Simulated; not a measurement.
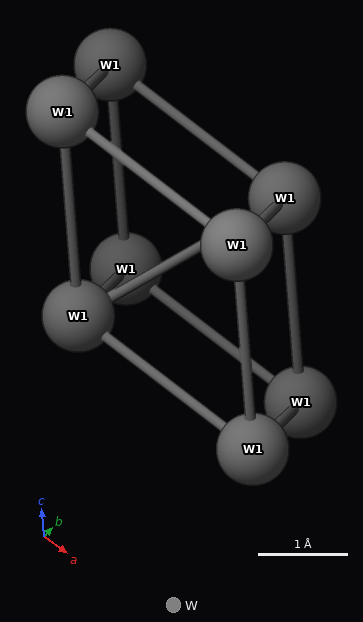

*The structure as given in the input (ball-and-stick view of the cell of the calculation, seen slightly off an axis; atoms are numbered from 1 in the order of the input). An atom can appear more than once, as a periodic image.*

**Run report: W, geometry relaxation**

System: W (1 atom in the cell).
Method: DFT PBE, scalar-relativistic, plane waves, PAW, no spin polarisation.

The structure was made by swapping elements on the sites of another compound; it need not be a known phase. It belongs to a series of runs on one base structure; here: V -> W on all its sites, cell and atoms relaxed. Figures and captions count atoms from 1; the log counts them from 0 in places.

### Input file
```yaml
crystal:
  lattice:
    - [-1.5589041411, 1.5589041411, 1.5589041411]
    - [1.5589041411, -1.5589041411, 1.5589041411]
    - [1.5589041411, 1.5589041411, -1.5589041411]
  atoms:
    - { symbol: W, position: [0.0, 0.0, 0.0] }
basis:
  ecutwfc: 420
kpoints:
  mp_grid: { grid: [8, 8, 8] }
hamiltonian:
  xc: pbe
scf:
  occupations: { method: gaussian, width: 0.1 }
output:
  forces: true
  stress: true
  eigenvalues: true
relax:
  adjacent_minimum: "off"
  f_tol: 0.05
  max_steps: 60
  cell: { stress_tol: 0.5 }
```

Command:
```bash
dft run input.yaml --threads 1 --pin off --max-ram 2560MiB --backend cpu --events-out ev --progress --plain --runs-dir out
```

### What the program printed
```
Engine: dft, x86_64-unknown-linux-gnu
Pseudopotentials: kind: paw
Pseudopotential: W, paw, valence charge 14, recommended cutoff 420 eV (normal), W.paw
Functional definition: PBE
  parameter kappa = 0.804
  parameter beta = 0.06672455060314922
  exchange = pbe_x(kappa = kappa, mu = beta*pi^2/3)
  correlation = pbe_c(beta = beta)
Crystal: 1 atoms, lattice volume = 15.154 Å³
Basis set: ecut = 420 eV, 321 PW (Γ), exchange–correlation on 40×40×40 points (8 copies of the dense FFT grid, shifted against one another)
Bands: 11, of which v1, the nominal top of the filled ones, is band 7 counted from 1 (6 counted from 0)
Symmetry: 48 space group operations
Space group: Im-3m (ITA 229), of the structure as read, at distance tolerance 2.5e-5 Å
k-points: 29 of 512
Non-local potential: W, projectors of the file, l = 0: 3, l = 1: 2, l = 2: 2, l = 3: 1
PAW form: soft (Blöchl's): semilocal exchange-correlation on the pseudo side does not see the compensation charge
PAW one-centre angular grid: W, 590 points (default); XC on 64 Gauss nodes
Initial density: superposition of atomic densities (neutral atoms: chi_scale 0, normalization atom), corrected by the library's trained network
Initial wavefunctions: pseudopotential atomic-orbital guess
Functional: x = pbe(κ = 0.804, μ = 0.2195149727645171), c = pbe(β = 0.06672455060314922)
SCF iter   1: F=—  HF=-10384.758522 eV  |F-HF|=—  |Δ(HF+E_count)|=         —  Δρ=2.42e-3  dr2=2.00e-4  ethr=1.77e-3  ⟨swp⟩=5.0  Hψ=1701  notcnv=0
preconditioner: auto → none  [insulator: Δε(μ)=0.585 eV  Ē_g=9.496 eV  σ=0.100 eV  W_gap=1.00  n_scr=0 (ndim 8)  ℏωp=23.4 eV  f_vac=0.000  D(μ)=0.00/eV (n_scr^D=0)  ε∞_Penn≈7.1]
SCF iter   2: F=—  HF=-10384.758295 eV  |F-HF|=—  |Δ(HF+E_count)|=   2.26e-4  Δρ=1.27e-3  dr2=5.74e-5  ethr=1.43e-6  ⟨swp⟩=2.5  Hψ=708  notcnv=0
SCF iter   3: F=—  HF=-10384.758320 eV  |F-HF|=—  |Δ(HF+E_count)|=   2.42e-5  Δρ=3.20e-4  dr2=1.25e-5  ethr=4.10e-7  ⟨swp⟩=2.0  Hψ=495  notcnv=0
SCF iter   4: F=—  HF=-10384.758315 eV  |F-HF|=—  |Δ(HF+E_count)|=   4.08e-6  Δρ=1.86e-4  dr2=4.21e-6  ethr=8.89e-8  ⟨swp⟩=1.4  Hψ=361  notcnv=0
iter 5 did not close the SCF: its close was put off for the readings that it lacked (scf_convergence_deferred on its scf_iter line)
SCF iter   5: F=-10384.758313 eV  HF=-10384.758313 eV  |F-HF|=3.35e-8  |Δ(HF+E_count)|=   2.07e-6  Δρ=2.14e-5  dr2=4.96e-8  ethr=3.00e-8  ⟨swp⟩=2.0  Hψ=483  notcnv=0
SCF iter   6: F=-10384.758313 eV  HF=-10384.758313 eV  |F-HF|=1.47e-8  |Δ(HF+E_count)|=   7.13e-9  Δρ=1.24e-5  dr2=1.81e-8  ethr=3.54e-10  ⟨swp⟩=2.5  Hψ=1096  notcnv=0
SCF 1 converged in 6 iterations: F = -10384.758313 eV  dr2 = 1.81e-8
  greatest PAW one-centre occupation: 1.000 electrons in one spin orbital (limit 2), on the W atom at site 0 (counted from 0), in its partial waves of l = 0
relax step   1: F+E_penalty+E_count = -10384.75831340 eV  Δ(F+E_penalty+E_count) = +0.000e0 eV  max|allowed force component| = 0.000e0 eV/Å  Δτ_max = 0.0000 Å  P = +22.444 GPa  Ω = 15.154 Å³  (6 SCF iters, dr2 threshold 1.00e-7 eV, accepted)
Crystal: 1 atoms, lattice volume = 17.480 Å³
Initial density: handed on by an earlier stage of this run
Initial wavefunctions: those handed on with the density
iter 1 solved again at ethr=9.45e-6 eV; its pass at ethr=3.10e-3 eV (dr2=1.32e-3 eV) is discarded
SCF iter   1: F=—  HF=-10384.731468 eV  |F-HF|=—  |Δ(HF+E_count)|=         —  Δρ=5.22e-3  dr2=1.29e-3  ethr=9.45e-6  ⟨swp⟩=1.8  Hψ=2459  notcnv=0
preconditioner: auto → none  [insulator: Δε(μ)=0.551 eV  Ē_g=8.170 eV  σ=0.100 eV  W_gap=1.00  n_scr=0 (ndim 8)  ℏωp=21.8 eV  f_vac=0.000  D(μ)=0.00/eV (n_scr^D=0)  ε∞_Penn≈8.1]
SCF iter   2: F=—  HF=-10384.732300 eV  |F-HF|=—  |Δ(HF+E_count)|=   8.32e-4  Δρ=2.66e-3  dr2=3.31e-4  ethr=9.22e-6  ⟨swp⟩=1.0  Hψ=319  notcnv=0
SCF iter   3: F=—  HF=-10384.732628 eV  |F-HF|=—  |Δ(HF+E_count)|=   3.29e-4  Δρ=1.96e-4  dr2=5.03e-6  ethr=2.36e-6  ⟨swp⟩=2.1  Hψ=459  notcnv=0
SCF iter   4: F=—  HF=-10384.732625 eV  |F-HF|=—  |Δ(HF+E_count)|=   3.53e-6  Δρ=4.05e-5  dr2=8.73e-8  ethr=7.14e-10  ⟨swp⟩=4.0  Hψ=1552  notcnv=0
SCF iter   5: F=-10384.732625 eV  HF=-10384.732625 eV  |F-HF|=8.35e-10  |Δ(HF+E_count)|=  7.31e-10  Δρ=2.93e-6  dr2=1.14e-9  ethr=6.24e-10  ⟨swp⟩=2.2  Hψ=1090  notcnv=0
SCF 2 converged in 5 iterations: F = -10384.732625 eV  dr2 = 1.14e-9
relax step   2: F+E_penalty+E_count = -10384.73262477 eV  Δ(F+E_penalty+E_count) = +2.569e-2 eV  max|allowed force component| = 0.000e0 eV/Å  Δτ_max = 0.0000 Å  P = -20.405 GPa  Ω = 17.480 Å³  energy of the carried Pulay correction = -1.146e-3 eV  (5 SCF iters, dr2 threshold 1.00e-7 eV, rejected (line search))
Crystal: 1 atoms, lattice volume = 16.250 Å³
iter 1 solved again at ethr=2.20e-6 eV; its pass at ethr=3.10e-3 eV (dr2=3.07e-4 eV) is discarded
SCF iter   1: F=—  HF=-10384.823094 eV  |F-HF|=—  |Δ(HF+E_count)|=         —  Δρ=2.64e-3  dr2=3.12e-4  ethr=2.20e-6  ⟨swp⟩=2.1  Hψ=2396  notcnv=0
preconditioner: auto → none  [insulator: Δε(μ)=0.568 eV  Ē_g=8.833 eV  σ=0.100 eV  W_gap=1.00  n_scr=0 (ndim 8)  ℏωp=22.6 eV  f_vac=0.000  D(μ)=0.00/eV (n_scr^D=0)  ε∞_Penn≈7.5]
SCF iter   2: F=—  HF=-10384.823268 eV  |F-HF|=—  |Δ(HF+E_count)|=   1.74e-4  Δρ=1.35e-3  dr2=7.93e-5  ethr=2.20e-6  ⟨swp⟩=1.0  Hψ=319  notcnv=0
SCF iter   3: F=—  HF=-10384.823335 eV  |F-HF|=—  |Δ(HF+E_count)|=   6.68e-5  Δρ=4.22e-5  dr2=1.20e-7  ethr=5.67e-7  ⟨swp⟩=1.8  Hψ=387  notcnv=0
SCF iter   4: F=—  HF=-10384.823334 eV  |F-HF|=—  |Δ(HF+E_count)|=   1.04e-6  Δρ=1.06e-5  dr2=1.50e-8  ethr=8.55e-10  ⟨swp⟩=2.2  Hψ=502  notcnv=0
SCF iter   5: F=-10384.823334 eV  HF=-10384.823334 eV  |F-HF|=2.18e-11  |Δ(HF+E_count)|=   7.36e-9  Δρ=1.49e-6  dr2=8.32e-11  ethr=7.14e-12  ⟨swp⟩=2.9  Hψ=1248  notcnv=0
SCF 3 converged in 5 iterations: F = -10384.823334 eV  dr2 = 8.32e-11
relax step   3: F+E_penalty+E_count = -10384.82333397 eV  Δ(F+E_penalty+E_count) = -6.502e-2 eV  max|allowed force component| = 0.000e0 eV/Å  Δτ_max = 0.0000 Å  P = -1.815 GPa  Ω = 16.250 Å³  energy of the carried Pulay correction = -5.608e-4 eV  (5 SCF iters, accepted)
Crystal: 1 atoms, lattice volume = 16.155 Å³
iter 1 solved again at ethr=4.01e-8 eV; its pass at ethr=3.10e-3 eV (dr2=5.61e-6 eV) is discarded
SCF iter   1: F=—  HF=-10384.823934 eV  |F-HF|=—  |Δ(HF+E_count)|=         —  Δρ=2.16e-4  dr2=1.93e-6  ethr=4.01e-8  ⟨swp⟩=2.2  Hψ=2106  notcnv=0
preconditioner: auto → none  [insulator: Δε(μ)=0.571 eV  Ē_g=8.888 eV  σ=0.100 eV  W_gap=1.00  n_scr=0 (ndim 8)  ℏωp=22.6 eV  f_vac=0.000  D(μ)=0.00/eV (n_scr^D=0)  ε∞_Penn≈7.5]
SCF iter   2: F=—  HF=-10384.823933 eV  |F-HF|=—  |Δ(HF+E_count)|=   1.83e-7  Δρ=1.10e-4  dr2=4.91e-7  ethr=1.38e-8  ⟨swp⟩=1.0  Hψ=319  notcnv=0
SCF iter   3: F=-10384.823934 eV  HF=-10384.823934 eV  |F-HF|=3.02e-9  |Δ(HF+E_count)|=   5.00e-7  Δρ=6.89e-6  dr2=5.00e-9  ethr=7.14e-10  ⟨swp⟩=3.0  Hψ=1132  notcnv=0
SCF 4 converged in 3 iterations: F = -10384.823934 eV  dr2 = 5.00e-9
relax step   4: F+E_penalty+E_count = -10384.82393390 eV  Δ(F+E_penalty+E_count) = -5.999e-4 eV  max|allowed force component| = 0.000e0 eV/Å  Δτ_max = 0.0000 Å  P = -0.044 GPa  Ω = 16.155 Å³  energy of the carried Pulay correction = -5.138e-4 eV  (3 SCF iters, dr2 threshold 1.00e-7 eV, accepted)
Initial wavefunctions: pseudopotential atomic-orbital guess (no wavefunctions were taken with the density)
iter 1 solved again at ethr=4.79e-8 eV; its pass at ethr=3.10e-3 eV (dr2=6.71e-6 eV) is discarded
SCF iter   1: F=—  HF=-10384.824428 eV  |F-HF|=—  |Δ(HF+E_count)|=         —  Δρ=3.09e-4  dr2=9.75e-7  ethr=4.79e-8  ⟨swp⟩=3.0  Hψ=2584  notcnv=0
preconditioner: auto → none  [insulator: Δε(μ)=0.572 eV  Ē_g=8.888 eV  σ=0.100 eV  W_gap=1.00  n_scr=0 (ndim 8)  ℏωp=22.6 eV  f_vac=0.000  D(μ)=0.00/eV (n_scr^D=0)  ε∞_Penn≈7.5]
SCF iter   2: F=—  HF=-10384.824439 eV  |F-HF|=—  |Δ(HF+E_count)|=   1.19e-5  Δρ=1.53e-4  dr2=2.21e-7  ethr=6.97e-9  ⟨swp⟩=1.0  Hψ=319  notcnv=0
SCF iter   3: F=—  HF=-10384.824443 eV  |F-HF|=—  |Δ(HF+E_count)|=   3.56e-6  Δρ=6.90e-6  dr2=1.89e-9  ethr=1.58e-9  ⟨swp⟩=2.0  Hψ=522  notcnv=0
SCF iter   4: F=-10384.824443 eV  HF=-10384.824443 eV  |F-HF|=1.16e-10  |Δ(HF+E_count)|=   5.57e-9  Δρ=1.52e-6  dr2=8.71e-11  ethr=7.14e-12  ⟨swp⟩=4.6  Hψ=1113  notcnv=0
SCF 5 converged in 4 iterations: F = -10384.824443 eV  dr2 = 8.71e-11
relax step   5: F+E_penalty+E_count = -10384.82444305 eV  Δ(F+E_penalty+E_count) = -5.091e-4 eV  max|allowed force component| = 0.000e0 eV/Å  Δτ_max = 0.0000 Å  P = -0.053 GPa  Ω = 16.155 Å³  stress off target by 5.33e-2 GPa  SCF on the basis re-selected at this cell (its energy is not comparable with the rows above)  (4 SCF iters)
```

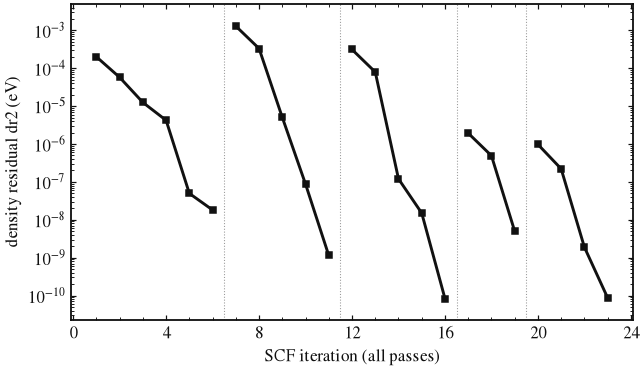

*Convergence of the self-consistent field: density residual dr2 against the SCF iteration. The dotted lines part the SCF passes of the relaxation: geometry steps, rejected trials and re-solves on a re-selected basis.*

The 5 passes take 3 to 6 iterations each, 23 in all.

```
basis re-selected at this cell: Δ(F+E_penalty+E_count) = -5.091e-4 eV, ΔP = -0.010 GPa vs the last step (what re-selecting the basis moved, of the pressure what is left beyond the Pulay correction that the steps carried, after the strain that the cell walked since its last selection, with what the two solves' SCF thresholds leave and, on support functions, any second-order correction that the steps lacked; it is no measure of the basis error at this ecutwfc). This SCF's stress stands 5.33e-2 GPa from its target on what of the cell is left free (relax.cell.stress_tol is 5.00e-1 GPa) and its largest allowed force component is 0.00e0 eV/Å (relax.f_tol is 5.00e-2 eV/Å): within both
SCF converged after 4 iterations
Free energy (F): -10384.824443 eV
Harris-Foulkes:  -10384.824443 eV  (|F-HF|=1.16e-10)
Internal energy: -10384.824441 eV  (E = F + TS)
E sigma→0 (E₀):  -10384.824442 eV
Entropy (-TS):   -0.000002 eV (-0.002 meV/atom)
Fermi energy:    21.931818 eV
--- Per-component energies (eV) ---
  E_band       = -87.877464
  E_kinetic    = 449.472466
  E_local      = -611.719117  (includes V_loc(G=0)·N_el)
  E_nonlocal   = 0.234477
  E_hartree    = 218.812013
  E_xc         = -266.823922
  E_vxc        = -238.632319  (∫ρ·V_xc dr)
  E_paw        = -8562.381167  (= ΣΔE_a)
  E_vpaw       = -124.856765  (= ΣTr[D̂ρ^β])
  E_aug_tail   = -0.000064  (compensation charges beyond the density's cutoff)
  E_ewald      = -1612.419128
  E_smearing   = -0.000002  (= −TS)
  E_closure    = -0.000000  (closes the sum)
  Σ components = -10384.824443   (vs F -10384.824443, Δ=0.00e0)
--- Forces (eV/Å), atoms counted from 1 ---
  atom   1  W     -0.00000000     0.00000000     0.00000000
  max |Σ_I F_I| component: 1.52e-31 eV/Å
--- Stress (GPa, compression-positive) ---
       -0.053304       0.000000      -0.000000
       -0.000000      -0.053304       0.000000
       -0.000000       0.000000      -0.053304
  P = ⅓ Tr σ = -0.0533 GPa (-0.533 kbar)
--- Band table (eV; the first three rows and the last of 29) ---
  k-point 0: bands = ["-51.9855", "-15.6130", "-15.6130", "-15.6130", "12.6173", "20.9382", "20.9382", "20.9382", "24.3499", "24.3499", "36.6086"]
  k-point 1: bands = ["-51.9675", "-15.8030", "-15.6728", "-15.6139", "13.3321", "20.5243", "20.7981", "21.6460", "23.8279", "24.3691", "37.1256"]
  k-point 2: bands = ["-51.9237", "-16.2431", "-15.8145", "-15.6160", "14.9978", "19.6618", "20.3286", "23.6414", "23.7399", "24.5420", "36.7723"]
  k-point 28: bands = ["-51.7688", "-16.4650", "-16.4650", "-16.4650", "16.4546", "16.4546", "27.1691", "27.1691", "27.1691", "30.2373", "30.2373"]
--- Relaxed structure (4 steps of the walk, 3 accepted, 1 SCFs on fresh bases) ---
  F+E_penalty+E_count = -10384.82444305 eV   max|allowed force component| = 0.000e0 eV/Å   (the final SCF, on the basis selected at the relaxed cell)
  cell:  # Å, volume = 16.1547 Å³
    - [-1.5925015146207722, 1.5925015146207722, 1.5925015146207722]
    - [1.5925015146207722, -1.5925015146207722, 1.5925015146207722]
    - [1.5925015146207722, 1.5925015146207722, -1.5925015146207722]
  atoms:
    - { symbol: W, position: [0.0, 0.0, 0.0] }
```

### Trajectory as extended XYZ (Å, eV, eV/Å), 5 frames, from step=1 to step=5
```
1
Lattice="-1.5589 1.5589 1.5589 1.5589 -1.5589 1.5589 1.5589 1.5589 -1.5589" Properties=species:S:1:pos:R:3:forces:R:3 step=1 energy=-10384.75831 pressure_GPa=22.44
W     0.0000    0.0000    0.0000    0.0000   0.0000   0.0000
1
Lattice="-1.6349 1.6349 1.6349 1.6349 -1.6349 1.6349 1.6349 1.6349 -1.6349" Properties=species:S:1:pos:R:3:forces:R:3 step=2 energy=-10384.73263 pressure_GPa=-20.40 accepted=F
W     0.0000    0.0000    0.0000    0.0000   0.0000   0.0000
1
Lattice="-1.5956 1.5956 1.5956 1.5956 -1.5956 1.5956 1.5956 1.5956 -1.5956" Properties=species:S:1:pos:R:3:forces:R:3 step=3 energy=-10384.82333 pressure_GPa=-1.82
W     0.0000    0.0000    0.0000    0.0000   0.0000   0.0000
1
Lattice="-1.5925 1.5925 1.5925 1.5925 -1.5925 1.5925 1.5925 1.5925 -1.5925" Properties=species:S:1:pos:R:3:forces:R:3 step=4 energy=-10384.82393 pressure_GPa=-0.04
W     0.0000    0.0000    0.0000    0.0000   0.0000   0.0000
1
Lattice="-1.5925 1.5925 1.5925 1.5925 -1.5925 1.5925 1.5925 1.5925 -1.5925" Properties=species:S:1:pos:R:3:forces:R:3 step=5 energy=-10384.82444 pressure_GPa=-0.05
W     0.0000    0.0000    0.0000    0.0000   0.0000   0.0000
```

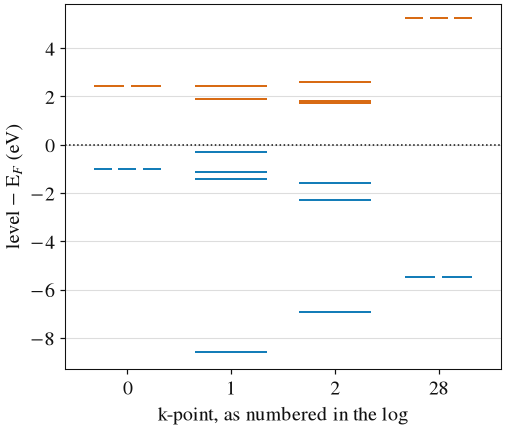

*Kohn–Sham levels near the Fermi level (dotted) at the few k-points that the log prints; levels within 0.02 eV of each other stand side by side.*

The system is metallic on the full mesh.

### Summary

- outcome: converged
- space group (tolerance 0.01 Å): Im-3m (229)
- electrons treated: 14
- free energy: −10384.8244 eV
- Fermi energy: 21.932 eV
- gap on the k-point mesh: none (metallic)
- pressure: −0.05 GPa
- final volume: 16.15 Å³
- largest force (length of the vector) at the end: under 0.001 eV/Å
- final cell: a = 2.758 Å, b = 2.758 Å, c = 2.758 Å, α = 109.47°, β = 109.47°, γ = 109.47°
- hardware: 1 thread of Intel Xeon (Granite Rapids), 16 GiB of memory available, shared host
- wall time: 1.4 s
- peak memory: 0.33 GiB

Spin–orbit coupling is left out, which matters for W.
